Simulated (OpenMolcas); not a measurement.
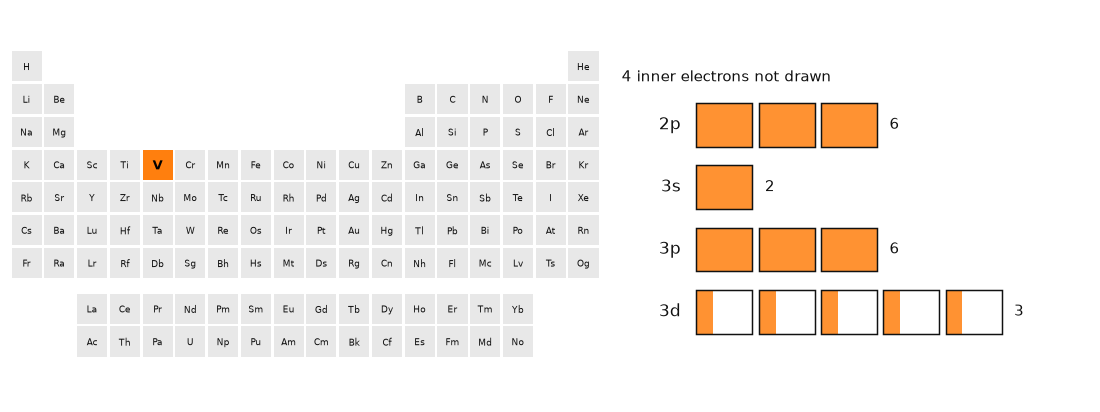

Left, the place of vanadium in the periodic table; right, the outer shells of the leading configuration of the lowest level: a box for each of the 2l + 1 orbitals, shaded by the share of the shell that is filled, with the electron count at the right.

# Run report: V²⁺, multiconfigurational calculation (part 1 of 2)

V²⁺, among 6 point charges of −2 e at 1.94 Å, octahedron (Oh), whose field is part of the energies. Computed at this level: state-averaged CASSCF, active space 3 electrons in the shell 3d, basis ANO-RCC-VDZP, DKH2 scalar Hamiltonian, spin-orbit coupling by RASSI with atomic mean-field integrals (OpenMolcas).

### Results in brief

- outcome: converged
- energy of the lowest spin-free term: −954.04335 hartree
- energy of the lowest spin-orbit level: −954.04339 hartree
- largest spread among components of a term: 0.0 cm⁻¹
- hardware: 1 CPU thread, shared host
- wall time: 10 s

### Remarks

Without dynamic correlation the splittings between terms come out too large, often by 20 to 50 %. To bear in mind: point charges lack covalency, field too small at true ligand charges.

### The input
```
&GATEWAY
Coord
1

V 0.0 0.0 0.0
Basis=ANO-RCC-VDZP
Group=XYZ
NoMove
AngMom=0.0 0.0 0.0
AMFI
XField
3 Angstrom 0
1.940000 0.000000 0.000000 -2.000000
0.000000 1.940000 0.000000 -2.000000
0.000000 0.000000 1.940000 -2.000000
&SEWARD
&RASSCF
FileOrb=start.orb
Symmetry=1
Spin=4
nActEl=3 0 0
Inactive=3 6
Ras2=5 0
CIRoot=10 10 1
SDav=10
CIMx=300
Iter=120 100
PrWF=0.3
OrbListing=Nothing
MaxOrb=0
SupSym
1
10 4 5 6 7 8 11 12 13 14 15
0
>>> COPY $Project.JobIph JOB001
&RASSCF
FileOrb=start.orb
Symmetry=1
Spin=2
nActEl=3 0 0
Inactive=3 6
Ras2=5 0
CIRoot=40 40 1
SDav=40
CIMx=300
Iter=120 100
PrWF=0.3
OrbListing=Nothing
MaxOrb=0
SupSym
1
10 4 5 6 7 8 11 12 13 14 15
0
>>> COPY $Project.JobIph JOB002
&RASSI
NrOfJobIphs=2 10 40
1 2 3 4 5 6 7 8 9 10
1 2 3 4 5 6 7 8 9 10 11 12 13 14 15 16 17 18 19 20 21 22 23 24 25 26 27
28 29 30 31 32 33 34 35 36 37 38 39 40
IphNames
JOB001
JOB002
EJob
SpinOrbit
DIPRint=1.0
SOCoupling=1000.0
Subsets=2
Property=9
'ANGMOM' 1 'ANGMOM' 2 'ANGMOM' 3 'MLTPL  1' 1 'MLTPL  1' 2 'MLTPL  1' 3
'AMFI' 1 'AMFI' 2 'AMFI' 3
SOProperty=3
'ANGMOM' 1 'ANGMOM' 2 'ANGMOM' 3
```

The file start.orb holds starting orbitals from an earlier step. A driver script formed the levels outside the program, from RASSI's spin-orbit matrix and the active-space energies, averaged over the components of each term or state.

Run as:
```bash
OMP_NUM_THREADS=1 MOLCAS_MEM=1689 MOLCAS_PROJECT=a pymolcas a.inp > a.log  # once for each step of the input, in one work folder
```

### Log (extracts)
```
--- SEWARD ---
Basis set label: V.ANO-RCC...5S4P2D1F.

      Electronic valence basis set:
      ------------------
      Associated Effective Charge  23.000000 au
      Associated Actual Charge     23.000000 au
      Nuclear Model: Point charge

      Shell  nPrim  nBasis  Cartesian Spherical Contaminant
         s      21       5        X
         p      15       4        X
         d      10       2                 X
         f       6       1                 X
                  Relativistic Douglas-Kroll-Hess integrals:
                    - DKH order of Hamiltonian: 2
                    - DKH order of Properties : 0
                  Atomic mean-field integrals
--- RASSCF ---
Wave function specifications:
      -----------------------------

      Number of closed shell electrons          18
      Number of electrons in active shells       3
      Max number of holes in RAS1 space          0
      Max nr of electrons in RAS3 space          0
      Number of inactive orbitals                9
      Number of active orbitals                  5
      Number of secondary orbitals              20
      Spin quantum number                      1.5
      State symmetry                             1
Orbital specifications:
      -----------------------

      Symmetry species                           1   2
                                                ag  au
      Frozen orbitals                            0   0
      Inactive orbitals                          3   6
      Active orbitals                            5   0
      RAS1 orbitals                              0   0
      RAS2 orbitals                              5   0
      RAS3 orbitals                              0   0
      Secondary orbitals                         7  13
      Deleted orbitals                           0   0
      Number of basis functions                 15  19
      Number of CSFs                            10
      Number of root(s) required                10
      Iter CI   SX   CI       RASSCF       Energy    max ROT     max BLB   max BLB  Level Ln srch  Step   QN
          iter iter root      energy       change     param      element    value   shift minimum  type update
 Nr of preliminary CI iterations:   1
        1   1    7    0  -953.93143631    0.00E+00  -1.90E-01*   6  12 2 -1.24E-01*  0.04   0.00    SX    NO
        2   1    6    0  -953.95890242   -2.75E-02*  1.01E-01*   4  10 2  1.02E-01*  0.14   0.00    SX    NO
        3   1    6    0  -953.96480622   -5.90E-03* -6.26E-02    5  11 2 -6.89E-02*  0.04   0.00    SX    NO
        4   1    6    0  -953.96675392   -1.95E-03*  4.94E-02    4  10 2  5.13E-02*  0.11   0.00    SX    NO
        5   1    6    0  -953.96806996   -1.32E-03* -1.92E-02    5  11 2 -3.85E-02*  0.06   0.58    LS   YES
        6   1    5    0  -953.96960833   -1.54E-03* -1.36E-03    5  11 2 -3.35E-03*  0.07   1.09    QN   YES
        7   1    4    0  -953.96961800   -9.66E-06*  3.70E-05    5  11 2 -1.16E-04*  0.08   1.01    QN   YES
        8   1    3    0  -953.96961801   -1.15E-08*  1.53E-05    4  10 2 -1.50E-05   0.08   1.22    QN   YES
        9   1    2    0  -953.96961801   -5.04E-10   4.07E-07    5  11 2  5.38E-07   0.08   1.01    QN   YES
      Convergence after  9 iterations
       10   1    2    0  -953.96961801    1.36E-12   4.07E-07    6   9 2  8.78E-08   0.08   1.01    QN   YES
      Natural orbitals and occupation numbers for root  1
      sym 1:   1.000000   1.000000  -0.000000   1.000000   0.000000
      Natural orbitals and occupation numbers for root  2
      sym 1:   0.000018   0.999982   0.000018   1.000000   0.999982
      Natural orbitals and occupation numbers for root  3
      sym 1:   1.000000   0.999648   0.000352   0.000352   0.999648
::    RASSCF root number  1 Total energy:   -954.04334933
::    RASSCF root number  2 Total energy:   -953.99948802
::    RASSCF root number  3 Total energy:   -953.99948802
::    RASSCF root number  4 Total energy:   -953.99948802
::    RASSCF root number  5 Total energy:   -953.96730277
::    RASSCF root number  6 Total energy:   -953.96730277
::    RASSCF root number  7 Total energy:   -953.96730277
::    RASSCF root number  8 Total energy:   -953.91748614
::    RASSCF root number  9 Total energy:   -953.91748614
::    RASSCF root number 10 Total energy:   -953.91748614
--- RASSCF ---
Wave function specifications:
      -----------------------------

      Number of closed shell electrons          18
      Number of electrons in active shells       3
      Max number of holes in RAS1 space          0
      Max nr of electrons in RAS3 space          0
      Number of inactive orbitals                9
      Number of active orbitals                  5
      Number of secondary orbitals              20
      Spin quantum number                      0.5
      State symmetry                             1
Orbital specifications:
      -----------------------

      Symmetry species                           1   2
                                                ag  au
      Frozen orbitals                            0   0
      Inactive orbitals                          3   6
      Active orbitals                            5   0
      RAS1 orbitals                              0   0
      RAS2 orbitals                              5   0
      RAS3 orbitals                              0   0
      Secondary orbitals                         7  13
      Deleted orbitals                           0   0
      Number of basis functions                 15  19
      Number of CSFs                            40
      Number of root(s) required                40
      Iter CI   SX   CI       RASSCF       Energy    max ROT     max BLB   max BLB  Level Ln srch  Step   QN
          iter iter root      energy       change     param      element    value   shift minimum  type update
 Nr of preliminary CI iterations:   1
        1   1    3    0  -953.87799408    0.00E+00   3.19E-02    4  11 1 -9.73E-03*  0.06   0.00    SX    NO
        2   1    6    0  -953.87873419   -7.40E-04* -2.25E-02    4  12 2 -2.48E-02*  0.03   0.00    SX    NO
        3   1    6    0  -953.87885857   -1.24E-04*  2.14E-02    4  12 2  1.74E-02*  0.05   0.00    SX    NO
        4   1    6    0  -953.87895138   -9.28E-05*  1.84E-02    4  12 2 -1.60E-02*  0.03   0.00    SX    NO
        5   1    6    0  -953.87901479   -6.34E-05* -8.39E-03    4  12 2  1.40E-02*  0.05   0.53    LS   YES
        6   1    4    0  -953.87924319   -2.28E-04*  3.20E-04    4  12 2  3.61E-04*  0.04   1.03    QN   YES
        7   1    3    0  -953.87924345   -2.53E-07*  6.78E-06    4  12 2 -1.87E-05   0.04   1.00    QN   YES
        8   1    3    0  -953.87924345   -3.83E-10   1.39E-06    4  12 2 -3.56E-06   0.04   1.23    QN   YES
      Convergence after  8 iterations
        9   1    3    0  -953.87924345   -1.55E-11   1.39E-06    4  12 2  3.49E-08   0.04   1.23    QN   YES
      Natural orbitals and occupation numbers for root  1
      sym 1:   0.959497   0.048979   0.012252   0.969033   1.010239
      Natural orbitals and occupation numbers for root  2
      sym 1:   0.999682   0.012252   0.048979   0.990146   0.948940
      Natural orbitals and occupation numbers for root  3
      sym 1:   0.999762   0.034728   0.023641   0.958837   0.983032
::    RASSCF root number  1 Total energy:   -953.97339051
::    RASSCF root number  2 Total energy:   -953.97339051
::    RASSCF root number  3 Total energy:   -953.96953688
::    RASSCF root number  4 Total energy:   -953.96953688
::    RASSCF root number  5 Total energy:   -953.96953688
::    RASSCF root number  6 Total energy:   -953.94616465
::    RASSCF root number  7 Total energy:   -953.94616465
::    RASSCF root number  8 Total energy:   -953.94616465
::    RASSCF root number  9 Total energy:   -953.94093801
::    RASSCF root number 10 Total energy:   -953.92444949
::    RASSCF root number 11 Total energy:   -953.92444949
::    RASSCF root number 12 Total energy:   -953.92444949
::    RASSCF root number 13 Total energy:   -953.92412716
::    RASSCF root number 14 Total energy:   -953.92412716
::    RASSCF root number 15 Total energy:   -953.92412716
::    RASSCF root number 16 Total energy:   -953.91811630
::    RASSCF root number 17 Total energy:   -953.91811630
::    RASSCF root number 18 Total energy:   -953.89644120
::    RASSCF root number 19 Total energy:   -953.89644120
::    RASSCF root number 20 Total energy:   -953.89644120
::    RASSCF root number 21 Total energy:   -953.87120037
::    RASSCF root number 22 Total energy:   -953.87120037
::    RASSCF root number 23 Total energy:   -953.87120037
::    RASSCF root number 24 Total energy:   -953.86944960
::    RASSCF root number 25 Total energy:   -953.86944960
::    RASSCF root number 26 Total energy:   -953.86944960
::    RASSCF root number 27 Total energy:   -953.85876137
::    RASSCF root number 28 Total energy:   -953.84911831
::    RASSCF root number 29 Total energy:   -953.84911831
::    RASSCF root number 30 Total energy:   -953.84911831
```

(Continued in part 2.)
